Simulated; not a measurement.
**Run report: Mo₁₂CO, single-point calculation (part 1 of 2)**

- system: Mo₁₂CO (slab, 14 atoms in the cell)
- method: DFT PBE+D3(BJ), scalar-relativistic, plane waves, PAW, PAW set soft_1, no spin polarisation

The structure derives from an entry of the Crystallography Open Database. Figures and captions count atoms from 1; the log counts them from 0 in places.

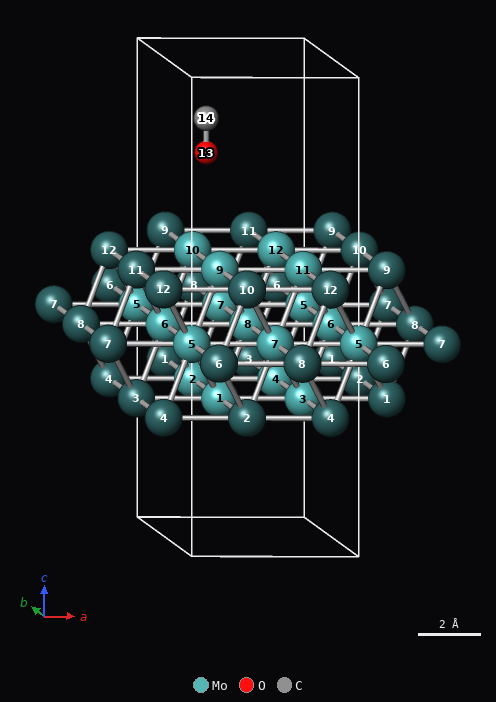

Figure 1. The structure (ball-and-stick view of the cell of the calculation, with the vacuum cut short, seen slightly off an axis; neighbours outside the cell are drawn fainter; atoms are numbered from 1 in the order of the input). Near neighbours in the crystal (not all of them lie inside the picture): Mo has 6 Mo at 2.66 to 2.71 Å; Mo has 8 Mo at 2.66 to 2.71 Å; O has 1 C at 1.15 Å; C has 1 O at 1.15 Å.

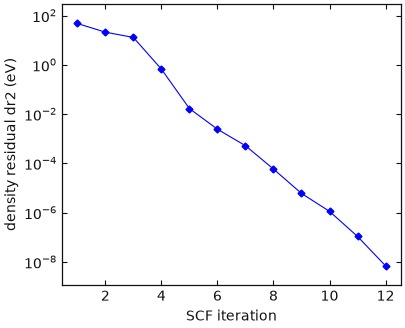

Figure 2. Convergence of the self-consistent field: density residual dr2 against the SCF iteration. The residual falls at every step.

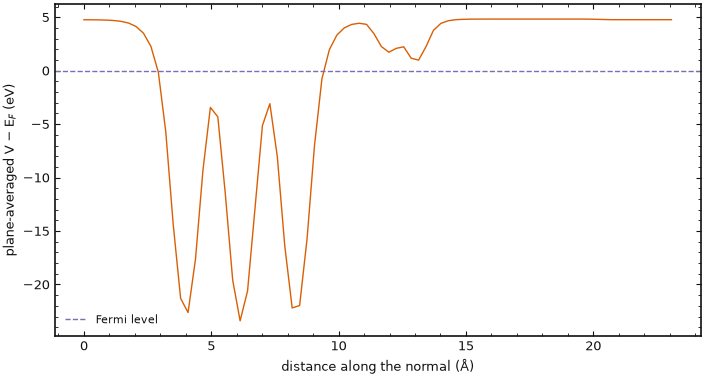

Figure 3. Plane average of the electrostatic potential energy of an electron across the cell, from the Fermi level. The vacuum level lies 4.83 eV above the Fermi level on the upper side and 4.77 eV on the lower.

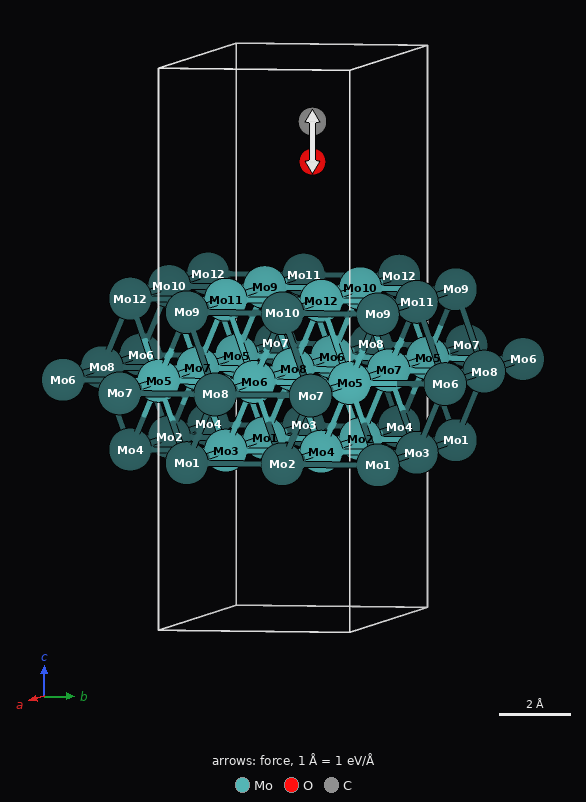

Figure 4. Forces on the atoms as white arrows (ball-and-stick view of the cell of the calculation, with the vacuum cut short, seen slightly off an axis; neighbours outside the cell are drawn fainter; atoms are numbered from 1 in the order of the input); the smallest are left out. The largest act on O13 (1.52 eV/Å); C14 (1.52 eV/Å). The geometry is not a stationary point of this energy.

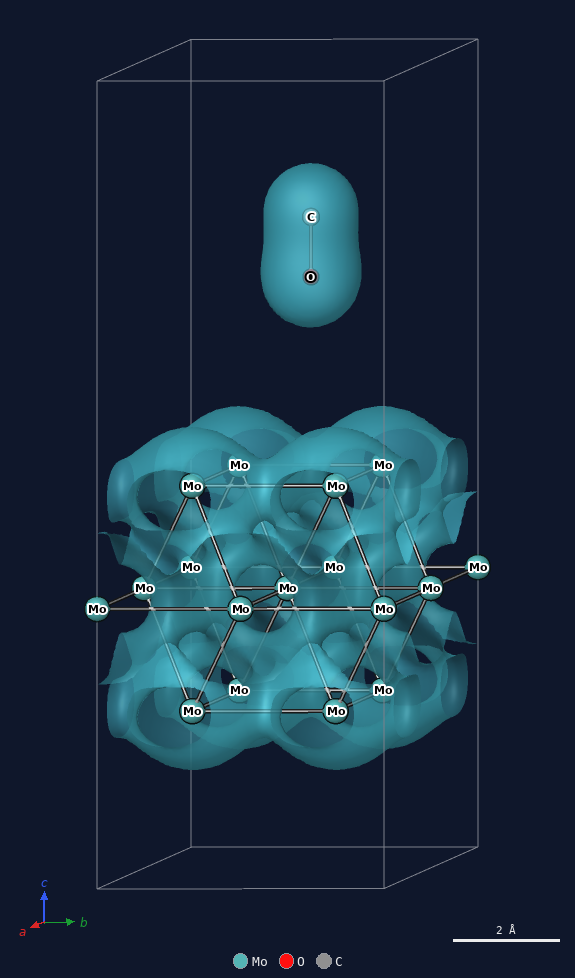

Figure 5. Isosurface of the valence charge density (pseudo) at 0.3 e/Å³ (cyan), seen slightly off an axis. Sticks mark near contacts. At this value the density is joined into sheets; it holds about 90 % of the electrons treated as valence (semicore included). On the grid the lowest density along these lines, outside the cores, is 3.7 e/Å³ (C–O, 1.15 Å), 0.43 e/Å³ (Mo–Mo, 2.66 Å) and 0.39 e/Å³ (Mo–Mo, 2.71 Å). The fields are those of the smooth PAW valence density.

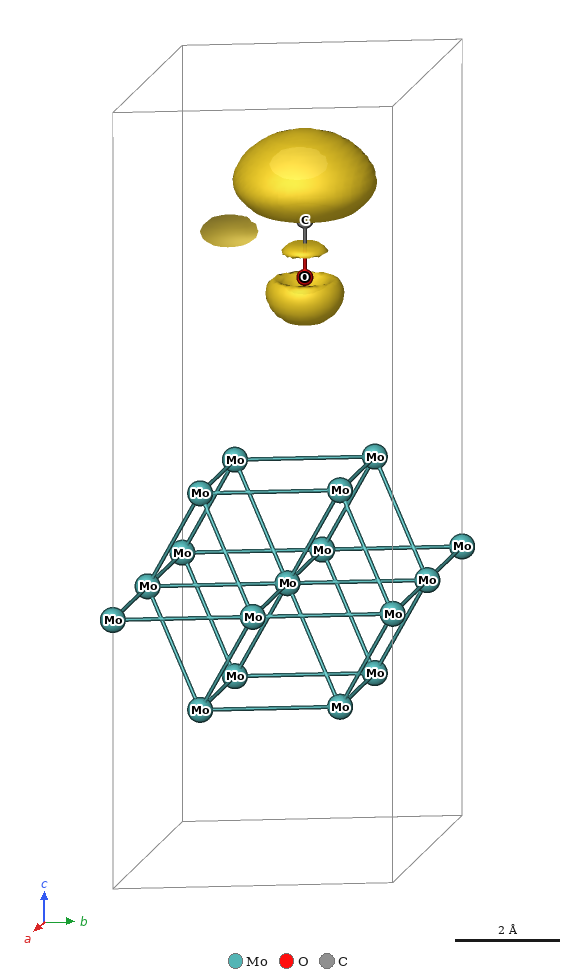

Figure 6. Isosurface of the ELF at 0.8 (yellow), seen slightly off an axis. Only the valence region is drawn (cores and ρ < 0.01 e/Å³ removed). Sticks mark near contacts. Counts are for one cell; the picture repeats the cell along the surface. Along the contacts the grid gives the following. C–O (1.15 Å): the ELF peaks at about 0.85 between the atoms (inside overlapping PAW spheres, so only a guide) (a multiple bond by its length, whose ELF region spreads away from the axis). Mo–Mo (2.66 Å): the ELF is about 0.35 at the midpoint (no localised pair between them).

The input and output of the run follow.

## The input
```yaml
crystal:
  lattice:
    - [5.4217526921, 0.0, 0.0]
    - [-1.8072508974, 5.1116774593, 0.0]
    - [0.0, 0.0, 23.3631157962]
  atoms:
    - { symbol: Mo, position: [0.25, 0.25, 0.1712100404] }
    - { symbol: Mo, position: [0.25, 0.75, 0.1712100404] }
    - { symbol: Mo, position: [0.75, 0.25, 0.1712100404] }
    - { symbol: Mo, position: [0.75, 0.75, 0.1712100404] }
    - { symbol: Mo, position: [0.0, 0.0, 0.2635148499] }
    - { symbol: Mo, position: [0.0, 0.5, 0.2635148499] }
    - { symbol: Mo, position: [0.5, 0.0, 0.2635148499] }
    - { symbol: Mo, position: [0.5, 0.5, 0.2635148499] }
    - { symbol: Mo, position: [0.25, 0.25, 0.3558222229] }
    - { symbol: Mo, position: [0.25, 0.75, 0.3558222229] }
    - { symbol: Mo, position: [0.75, 0.25, 0.3558222229] }
    - { symbol: Mo, position: [0.75, 0.75, 0.3558222229] }
    - { symbol: O, position: [0.25, 0.5, 0.5099112593] }
    - { symbol: C, position: [0.25, 0.5, 0.5591341459] }
basis:
  ecutwfc: 420
kpoints:
  mp_grid: { grid: [5, 5, 1] }
hamiltonian:
  xc: pbe
  pseudopotentials: { kind: paw, paw: { folder: soft_1 } }
  dispersion: d3bj
scf:
  occupations: { method: gaussian, width: 0.1 }
output:
  forces: true
  eigenvalues: true
  write_density: true
  write_potential: true
  elf: true
  volumetric_format: npy
efield:
  axis: 3
  dipole_correction: true
  ramp_width: 0.04
```

Launched with:
```bash
dft run input.yaml --threads 4 --pin off --max-ram 12288MiB --backend cpu --events-out ev --progress --plain --runs-dir out
```

## Log
```
Engine: dft, aarch64-unknown-linux-gnu
Pseudopotentials: kind: paw
Pseudopotential: Mo, paw, valence charge 14, recommended cutoff 420 eV (normal), [file]
Pseudopotential: O, paw, valence charge 6, recommended cutoff 420 eV (normal), [file]
Pseudopotential: C, paw, valence charge 4, recommended cutoff 420 eV (normal), [file]
Functional definition: PBE
  parameter kappa = 0.804
  parameter beta = 0.06672455060314922
  exchange = pbe_x(kappa = kappa, mu = beta*pi^2/3)
  correlation = pbe_c(beta = beta)
Crystal: 14 atoms, lattice volume = 647.491 Å³
Basis set: ecut = 420 eV, 12579 PW (Γ), exchange–correlation on 80×80×320 points (8 copies of the dense FFT grid, shifted against one another)
Bands: 107, of which v1, the nominal top of the filled ones, is band 89 counted from 1 (88 counted from 0)
Symmetry: 2 space group operations
Space group: P2 (ITA 3), of the structure as read, at distance tolerance 8.7e-5 Å
k-points: 13 of 25
Non-local potential: Mo, projectors of the file, l = 0: 3, l = 1: 2, l = 2: 2, l = 3: 1
Non-local potential: O, projectors of the file, l = 0: 2, l = 1: 2, l = 2: 1
Non-local potential: C, projectors of the file, l = 0: 2, l = 1: 2, l = 2: 1
PAW form: soft (Blöchl's): semilocal exchange-correlation on the pseudo side does not see the compensation charge
PAW one-centre angular grid: Mo, 590 points (default); XC on 64 Gauss nodes
PAW one-centre angular grid: O, 110 points (default); XC on 64 Gauss nodes
PAW one-centre angular grid: C, 110 points (default); XC on 64 Gauss nodes
Initial wavefunctions: pseudopotential atomic-orbital guess
Functional: x = pbe(κ = 0.804, μ = 0.2195149727645171), c = pbe(β = 0.06672455060314922)
```

The PBE+D3(BJ) single point behind this (14 atoms in its input) took 36 s (wall time) on 4 threads of Arm Neoverse V2, with a peak memory of 1.9 GiB. The host was shared, so the time is rough. The program was a development build.
